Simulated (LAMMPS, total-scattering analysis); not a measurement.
# Reading the total scattering of a disordered sample

The sample: 22SiO2-56B2O3-15Al2O3-5TiO2-2MgO (mol %) (Si 5.0, B 25.6, Al 6.6, Ti 1.2, Mg 0.5, O 61.1 atom %) at 2000 K, zero pressure, ρ₀ = 0.0859 Å⁻³. The data come from classical molecular dynamics (LAMMPS) with the Buckingham and Coulomb pair potential of Guillot and Sator (Geochim. Cosmochim. Acta 71, 1249 (2007)) with the boron terms of Wang et al. (J. Non-Cryst. Solids 498, 294 (2018)). The average runs over 8.0 ps of 602 atoms. It is a slowly flowing liquid; how it was made: 602 atoms placed at random at 2.17 g/cm^3, melted at 3300 K for 8 ps, cooled at 200 K/ps. Whether this temperature lies above the real melting point isn't tested here; fast cooling can keep a melt undercooled.

The totals are in Faber–Ziman form. Below 4 Å⁻¹ the partials are summed on the cell's own reciprocal vectors (from 0.33 Å⁻¹) and folded with a Gaussian of σ = 0.07 Å⁻¹; above it they are transforms of g(r) out to 9.5 Å, tapered over the last 40 %. X-rays take neutral-atom form factors, neutrons coherent lengths (Si 4.15071, B 6.65, Al 3.449, Ti -3.37, Mg 5.375, O 5.8037 fm). Boron is taken as ¹¹B. G(r) = 4πrρ₀[g(r) − 1] carries the resolution of a Lorch-windowed transform up to 18 Å⁻¹. The patterns are simulated, not measured. Fixed charges and pair terms alone; boron coordination follows the fit for borosilicates.

```tsv
Q (Å⁻¹)	X-ray	neutron
0.6	0.08	0.12
0.9	0.17	0.19
1.2	0.28	0.34
1.5	0.54	0.71
1.8	1.02	1.20
2.1	1.11	1.45
2.4	0.71	0.93
2.7	0.62	0.74
3.0	0.83	0.71
3.3	0.85	0.64
3.6	0.93	0.70
3.9	0.99	0.77
4.2	1.03	0.82
4.5	1.09	0.92
4.8	1.15	1.07
5.1	1.20	1.28
5.4	1.19	1.42
5.7	1.07	1.33
6.0	0.96	1.14
6.3	0.91	0.99
6.6	0.90	0.91
6.9	0.91	0.87
7.2	0.91	0.86
7.5	0.94	0.85
7.8	0.99	0.88
8.1	1.04	0.93
8.4	1.06	0.98
8.7	1.04	1.01
9.0	1.02	1.02
9.3	1.00	1.04
9.6	0.99	1.05
9.9	1.00	1.07
10.2	1.01	1.08
10.5	1.02	1.08
10.8	1.03	1.05
11.1	1.03	1.02
11.4	1.01	0.98
11.7	0.98	0.94
12.0	0.97	0.92
```

G(r):

X-ray, r (Å) and value: 1.0 -1.15, 1.1 -1.30, 1.2 -0.99, 1.3 -0.27, 1.4 0.43, 1.5 0.77, 1.6 0.75, 1.7 0.59, 1.8 0.27, 1.9 -0.26, 2.0 -0.87, 2.1 -1.25, 2.2 -1.14, 2.3 -0.66, 2.4 -0.16, 2.5 0.01, 2.6 -0.14, 2.7 -0.29, 2.8 -0.27, 2.9 -0.18, 3.0 -0.15, 3.1 -0.17, 3.2 -0.18, 3.3 -0.16, 3.4 -0.10, 3.5 0.03, 3.6 0.21, 3.7 0.37, 3.8 0.49, 3.9 0.55, 4.0 0.53, 4.1 0.42, 4.2 0.27, 4.3 0.15, 4.4 0.09, 4.5 0.09, 4.6 0.11, 4.7 0.14, 4.8 0.12, 4.9 0.06, 5.0 -0.03, 5.1 -0.10, 5.2 -0.16, 5.3 -0.22, 5.4 -0.26, 5.5 -0.28, 5.6 -0.26, 5.7 -0.22, 5.8 -0.17, 5.9 -0.13, 6.0 -0.10

neutron, r (Å) and value: 1.0 -1.16, 1.1 -1.16, 1.2 -0.20, 1.3 1.48, 1.4 2.56, 1.5 2.12, 1.6 0.60, 1.7 -0.68, 1.8 -1.25, 1.9 -1.57, 2.0 -1.90, 2.1 -1.99, 2.2 -1.54, 2.3 -0.74, 2.4 -0.03, 2.5 0.29, 2.6 0.21, 2.7 0.00, 2.8 -0.15, 2.9 -0.25, 3.0 -0.33, 3.1 -0.37, 3.2 -0.29, 3.3 -0.13, 3.4 0.10, 3.5 0.37, 3.6 0.63, 3.7 0.80, 3.8 0.80, 3.9 0.67, 4.0 0.44, 4.1 0.20, 4.2 0.02, 4.3 -0.06, 4.4 -0.06, 4.5 0.00, 4.6 0.09, 4.7 0.15, 4.8 0.15, 4.9 0.10, 5.0 0.01, 5.1 -0.09, 5.2 -0.17, 5.3 -0.24, 5.4 -0.28, 5.5 -0.29, 5.6 -0.27, 5.7 -0.23, 5.8 -0.18, 5.9 -0.12, 6.0 -0.07

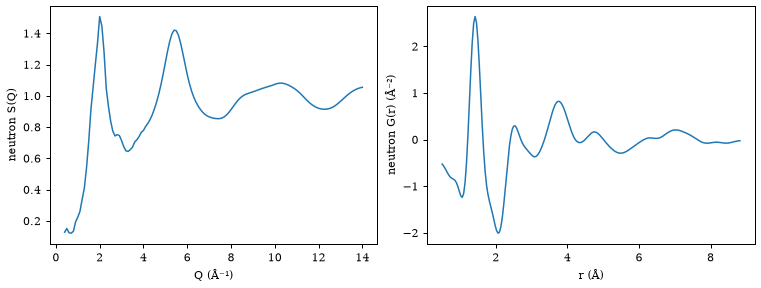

Q: Assign the low-r maxima. Which coordination numbers can be read off, and what are they?

Each pair enters with the weight ci cj fi fj (2 − δij)/⟨f⟩², taking f = Z for X-rays at Q = 0: O–O 0.37 / 0.39; B–O 0.19 / 0.38; Al–O 0.13 / 0.05; Si–O 0.11 / 0.05; B–B 0.03 / 0.09; Ti–O 0.04 / -0.01; B–Al 0.03 / 0.02; Si–B 0.03 / 0.02 (X-ray / neutron).

| radiation | maximum (Å) | G (Å⁻²) | pairs that make it (share of the curvature of G, each pair at the same resolution) |
| --- | --- | --- | --- |
| X-ray | 1.54 | 0.79 | Si–O 55 %, B–O 44 %, merged with Al–O at 1.75 Å, share not resolved |
| X-ray | 2.49 | 0.01 | O–O 97 % |
| X-ray | 3.93 | 0.55 | Si–O 49 %, Al–O 20 %, B–O 17 % |
| neutron | 1.42 | 2.64 | B–O 100 % |
| neutron | 2.52 | 0.30 | O–O 99 % |
| neutron | 3.75 | 0.82 | B–O 93 % |

The first shell (B–O, 1.40 Å) shares its range with Si–O (1.64 Å) and Al–O (1.75 Å), so its area is a weighted sum. The maxima can be assigned, but 2 totals can't separate 21 partials, so the counts below come from the model itself.

From the coordinates:

| pair | first peak (Å) | g there | first minimum (Å) | g there | neighbours |
| --- | --- | --- | --- | --- | --- |
| B–O | 1.40 | 15.5 | 2.04 | 0.06 | 3.1 O per B, 1.3 B per O |
| Si–O | 1.64 | 10.5 | 2.08 | 0.11 | 4.0 O per Si, 0.3 Si per O |
| Al–O | 1.75 | 5.6 | 2.62 | 0.33 | 4.4 O per Al, 0.5 Al per O |
| Ti–O | 1.95 | 5.4 | 2.74 | 0.31 | 5.3 O per Ti, 0.1 Ti per O |
| O–O | 2.44 | 3.0 | 3.68 | 0.76 | 10.1 |
| B–B | 2.72 | 3.0 | 3.10 | 0.52 | 2.0 |
| Si–B | 2.89 | 3.4 | 3.40 | 0.48 | 3.5 B per Si, 0.7 Si per B |
| B–Al | 3.03 | 2.3 | 3.48 | 0.65 | 1.1 Al per B, 4.1 B per Al |
| Si–Al | 3.06 | 2.2 | 3.80 | 0.56 | 1.0 Al per Si, 0.8 Si per Al |
| Si–Si | 3.11 | 2.0 | 3.66 | 0.44 | 0.4 |

Bonded neighbours (only these pairs count: cutoffs Si–O 2.08 Å, B–O 2.04 Å, Al–O 2.62 Å, Ti–O 2.74 Å): Si: 3 4.2 %, 4 96 %; B: 3 90 %, 4 9.9 %; Al: 3 1.2 %, 4 56 %, 5 39 %, 6 4.4 %; Ti: 4 11 %, 5 32 %, 6 54 %, 7 3.6 %; O: 1 0.8 %, 2 78 %, 3 20 %, 4 0.7 %. For Al–O and Ti–O g doesn't fall to zero at the cutoff, so those shares hang on where it is put. Bridging oxygens per network former of four or fewer bonds: Si: Q3 13 %, Q4 87 %; B: Q1 0.8 %, Q2 11 %, Q3 79 %, Q4 9.1 %; Al: Q3 3.3 %, Q4 97 %. Oxygen by network formers bound (Si, B, P, Ge and Al count): one 6.5 %, two 77 %, three or more 17 %. O–Si–O peak at 106°, O–B–O peak at 118° and O–Al–O peak at 104°. These counts come from 4 frames.

Anions around each cation, with the position of the first peak: Ti 5.3 (Ti–O 1.95 Å, to 2.74 Å), Al 4.4 (Al–O 1.75 Å, to 2.62 Å), Si 4.0 (Si–O 1.64 Å, to 2.08 Å) and B 3.1 (B–O 1.40 Å, to 2.04 Å). The weights that differ most between the probes (X-ray, neutron): B–O 0.19 and 0.38, Al–O 0.13 and 0.05 and B–B 0.03 and 0.09.

The run (LAMMPS, dynamics of 63139 steps in all, Mg3Ti7Al40Si30B154O368, 602 atoms) took 5.5 min on 1 thread of Intel Xeon Platinum 8259CL at 2.50GHz (Skylake/Cascade Lake), shared host.

[Logs are printed without paths, hosts, clocks, repeated set-up lines and the standing remarks that a program may print on its own settings, such as how far it seeks lower states.]
